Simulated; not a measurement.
# Angle-resolved view of bilayer SnO, part 3 of 3

Wanted: the bands by layer, the work function or ionisation potential, and valence spectra of bilayer SnO.

DFT, PBEsol, plane-wave PAW, default files, scalar-relativistic (the session's first sound run).

So far, gap on the k-mesh (eV): step 2 (relaxing the atoms) 0.686; step 3 (layer-resolved bands, DOS and potential) 0.640.

## (4) With spin–orbit coupling

This step: DFT, PBEsol, plane-wave PAW, default files, with spin-orbit coupling.

Spin–orbit coupling splits and shifts levels of heavy atoms, so the bands are solved again with spinors.

Contents of input.yaml:

```yaml
crystal:
  lattice:
    - [3.7986313322, 0.0, 0.0]
    - [0.507972433, 3.7645137808, 0.0]
    - [0.0, 0.0, 23.29552]
  atoms:
    - { symbol: Sn, position: [-0.0004640754, -0.0004640754, 0.6504677511] }
    - { symbol: O, position: [-0.0003435047, 0.4995995869, 0.6006329391] }
    - { symbol: O, position: [0.4995995869, -0.0003435047, 0.6006329391] }
    - { symbol: Sn, position: [0.4996935661, 0.4996935661, 0.5507920795] }
    - { symbol: Sn, position: [0.0003349876, 0.0003349876, 0.4506436256] }
    - { symbol: O, position: [1.0003909114, 0.5003467202, 0.4007977303] }
    - { symbol: O, position: [0.5003467202, 1.0003909114, 0.4007977303] }
    - { symbol: Sn, position: [0.5004418076, 0.5004418076, 0.350963345] }
kpoints:
  mp_grid: { grid: [8, 8, 1] }
  band_path:
    path:
      - [[0.5, 0.0, 0.0], [0.0, 0.0, 0.0], [0.5, 0.5, 0.0]]
      - [[0.5, -0.5, 0.0], [0.0, 0.0, 0.0]]
    npoints: 20
scf:
  occupations: { method: fermi_dirac, width: 0.02 }
  n_extra_bands: 20
hamiltonian:
  xc: pbesol
  pseudopotentials: { kind: paw_fr }
output:
  forces: true
  write_potential: true
  volumetric_format: []
  fatbands: true
magnetization:
  noncollinear: true
  spin_orbit: true
```

Launch:

```sh
dft run input.yaml --threads 4 --pin off --max-ram 10240MiB --backend cpu --events-out ev --progress --plain --runs-dir out
```

Numbers of over 12 decimals in the logs are rounded to 6 here.

Output:

```text
[...]
non-collinear run that drives no moment, with spin-orbit: no starting moment large enough to seed its density (crystal.atoms[].spin), no starting occupations that ask for one, no magnetisation constraint and no magnetic field, so the semilocal B_xc is pinned to zero
Crystal: 8 atoms, lattice volume = 333.126 Å³
Basis set: ecut = 420 eV, 6569 PW (Γ), exchange–correlation on 54×54×320 points (8 copies of the dense FFT grid, shifted against one another)
Bands: 100, of which v1, the nominal top of the filled ones, is band 80 counted from 1 (79 counted from 0)
Symmetry: 2 space group operations + 2 with time reversal
[...]
k-points: 21 of 64 (time reversal used)
Projection manifold: j_resolved (fully-relativistic pseudo-atomic orbitals)
[...]
SCF iter   1: F=—  HF=-26057.153732 eV  |F-HF|=—  |Δ(HF+E_count)|=         —  Δρ=8.19e-2  dr2=2.72e1  dr2_m=0.00e0 (ungated)  ethr=3.10e-3  |M|=0.00e0 ∫|m|=0.00e0 μB  |m|>n=0.0e0 m-floor=0.0e0 τ_xc=0.0e0  β_m=0.30  ⟨swp⟩=7.2  Hψ=10879  notcnv=0  defer=97
[...]
spin=Noncollinear: Resta preconditioning applied to the charge; magnetization (m_x, m_y, m_z) channels mix plain (no charge-response kernel on spin).
SCF iter   2: F=—  HF=-26050.582789 eV  |F-HF|=—  |Δ(HF+E_count)|=    6.57e0  Δρ=2.30e-2  dr2=1.56e0  dr2_m=0.00e0 (ungated)  ethr=3.10e-3  |M|=0.00e0 ∫|m|=0.00e0 μB  |m|>n=0.0e0 m-floor=0.0e0 τ_xc=0.0e0  β_m=0.33  ⟨swp⟩=4.1  Hψ=4838  notcnv=0  defer=288
[...]
SCF iter  10: F=-26050.184283 eV  HF=-26050.184283 eV  |F-HF|=1.08e-8  |Δ(HF+E_count)|=   2.76e-7  Δρ=2.32e-6  dr2=1.97e-8  dr2_m=0.00e0 (ungated)  ethr=1.25e-10  |M|=0.00e0 ∫|m|=0.00e0 μB  |m|>n=0.0e0 m-floor=0.0e0 τ_xc=0.0e0  ⟨swp⟩=10.5  Hψ=16489  notcnv=0
SCF 1 converged in 10 iterations: F = -26050.184283 eV  dr2 = 1.97e-8
[...]
SCF converged after 10 iterations
Magnetization: |M| = 0.0000 μB,  M = (+0.0000, +0.0000, +0.0000) μB
Absolute magnetization: 0.0000 μB (∫|m|)
  site 0: m = (+0.0000, +0.0000, +0.0000) μB, |m| = 0.0000 μB  (R = 0.92 Å)
  site 1: m = (+0.0000, +0.0000, +0.0000) μB, |m| = 0.0000 μB  (R = 0.92 Å)
  site 2: m = (+0.0000, +0.0000, +0.0000) μB, |m| = 0.0000 μB  (R = 0.92 Å)
  site 3: m = (+0.0000, +0.0000, +0.0000) μB, |m| = 0.0000 μB  (R = 0.92 Å)
  site 4: m = (+0.0000, +0.0000, +0.0000) μB, |m| = 0.0000 μB  (R = 0.92 Å)
  site 5: m = (+0.0000, +0.0000, +0.0000) μB, |m| = 0.0000 μB  (R = 0.92 Å)
  site 6: m = (+0.0000, +0.0000, +0.0000) μB, |m| = 0.0000 μB  (R = 0.92 Å)
  site 7: m = (+0.0000, +0.0000, +0.0000) μB, |m| = 0.0000 μB  (R = 0.92 Å)
Free energy (F): -26050.184283 eV
[...]
Internal energy: -26050.184283 eV  (E = F + TS)
E sigma→0 (E₀):  -26050.184283 eV
Fermi energy:    1.769983 eV
[...]
--- Forces (eV/Å), atoms counted from 1 ---
  atom   1  Sn     0.00134557     0.00117620     0.07694400
  atom   2  O     -0.00051113     0.00121136     0.01147994
  atom   3  O      0.00113213    -0.00066853     0.01147994
  atom   4  Sn    -0.00085662    -0.00074880     0.02828548
  atom   5  Sn     0.00034372     0.00030046    -0.03012006
  atom   6  O     -0.00091341     0.00060559    -0.01064081
  atom   7  O      0.00047801    -0.00098618    -0.01064081
  atom   8  Sn    -0.00101813    -0.00088997    -0.07678627
  max |Σ_I F_I| component: 1.41e-6 eV/Å
--- Band table (eV; the first three rows and the last of 21) ---
  k-point 0: bands = [... 76 lower, 0.0382, 0.0382, 1.3794, 1.3794, 3.3468, 3.3468, 3.4921, 3.4921, ... 16 higher]
  k-point 1: bands = [... 76 lower, 0.0940, 0.0941, 1.4314, 1.4314, 3.4622, 3.4622, 3.8999, 3.9002, ... 16 higher]
  k-point 2: bands = [... 76 lower, 0.1701, 0.1702, 1.0525, 1.0525, 3.4160, 3.4160, 4.4587, 4.4593, ... 16 higher]
  k-point 20: bands = [... 76 lower, 0.0735, 0.0735, 0.0745, 0.0745, 2.0705, 2.0705, 2.3151, 2.3151, ... 16 higher]
```

Elapsed: 6.5 min, on 4 threads of Arm Neoverse V1, shared host; peak memory 3.1 GiB; 26 min of CPU time.

This step gave:

```yaml
free_energy: -26050.1843 eV
fermi_energy: 1.770 eV
gap_on_the_k_mesh: 0.6338 eV
gap_on_the_path: 0.628 eV
least_direct_gap_on_the_path: 1.889 eV
valence_top_on_path: 0.0058 eV
ionisation_potential_upper_face: 4.489 eV
upper_vacuum_level_less_the_lowest_empty_level_kohn_sham_affinity: 3.855 eV
ionisation_potential_lower_face: 4.489 eV
```

The electronic bands at the labelled points (eV, zero at the valence-band maximum; v1 is the highest filled band, c1 the lowest empty one):

```csv
point,v4,v3,v2,v1,c1,c2,c3,c4
S,-1.38,-1.38,-1.38,-1.38,2.12,2.12,2.12,2.12
Γ,-1.40,-1.40,-0.06,-0.06,1.91,1.91,2.06,2.06
N,-1.36,-1.36,-1.36,-1.36,0.63,0.63,0.88,0.88
jump to P,-1.36,-1.36,-1.36,-1.36,0.63,0.63,0.88,0.88
Γ,-1.40,-1.40,-0.06,-0.06,1.91,1.91,2.06,2.06
```

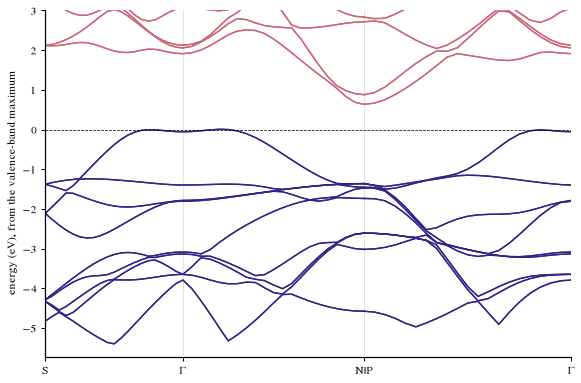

Electronic bands along the path; lines of filled and empty bands in two colours.

The two runs compared:

```csv
quantity,this run,base run,difference
"ionisation potential, upper face (eV)",4.4888,4.4832,0.00560
upper vacuum level less the lowest empty level (Kohn–Sham affinity) (eV),3.8551,3.8435,0.0116
gap on the k-mesh (eV),0.63378,0.63973,-0.00594
```

On this path the gap is indirect, 0.63 eV, with the valence top between Γ and N and the conduction bottom at N. The least direct gap is 1.89 eV.

## (5) What came out

```json
{
 "ionisation potential": "4.48 eV",
 "electron affinity (Kohn–Sham)": "3.84 eV"
}
```

In words: The valence top of bilayer SnO lies 4.48 eV below the vacuum and the lowest empty level 3.84 eV without spin–orbit coupling (4.49 and 3.86 eV with it). The gap on the path is indirect, from a point between Γ and N to N; with spin–orbit coupling it is indirect, from a point between Γ and N to N, 0.63 eV. At 21.2 eV the valence spectrum has its highest listed peaks within 10.8 eV at 1.4 eV (O 2p), 3.2 eV (O 2p), 3.8 eV (O 2p), 4.9 eV (O 2p) and 5.4 eV (O 2p). At 1486.7 eV the valence spectrum has its highest listed peaks within 13 eV at 1.4 eV (Sn 5s), 5.6 eV (mixed, Sn 5p leading), 7.2 eV (Sn 5s), 7.8 eV (Sn 5s) and 8.5 eV (Sn 5s), and the deeper Sn 4d line at 21.1 eV is higher still (without the spin–orbit splitting that a measurement shows). The shell named is the one with most of the intensity, cross sections included, not always the one with most states there. In the main run, from 1486.7 eV towards hard X-rays the Sn 5s share grows by 25 points, as its cross section falls more slowly with photon energy than those of the shells it gains on. With spin-orbit coupling on, the ionisation potential stays within 0.02 eV. The in-plane lattice is the parent's, not this functional's own, and band edges are sensitive to such strain. Semilocal functionals put filled localised shells such as Sn 4d too near the top of the filled states. The affinity uses the Kohn–Sham gap, which is too small, so the true affinity is lower and the true ionisation potential usually higher.

[Logs are printed without paths, hosts, clocks, repeated set-up lines and the standing remarks that a program may print on its own settings, such as how far it seeks lower states.]

[Hosts, paths, dates, database ids (printed as entryN), source tags and the programs' standing remarks are cut or masked in the printed files.]

[Maps of the electrostatic potential energy from the program leave out the sawtooth potential of an applied field or a dipole correction, so their vacuum need not be flat; work functions include it.]
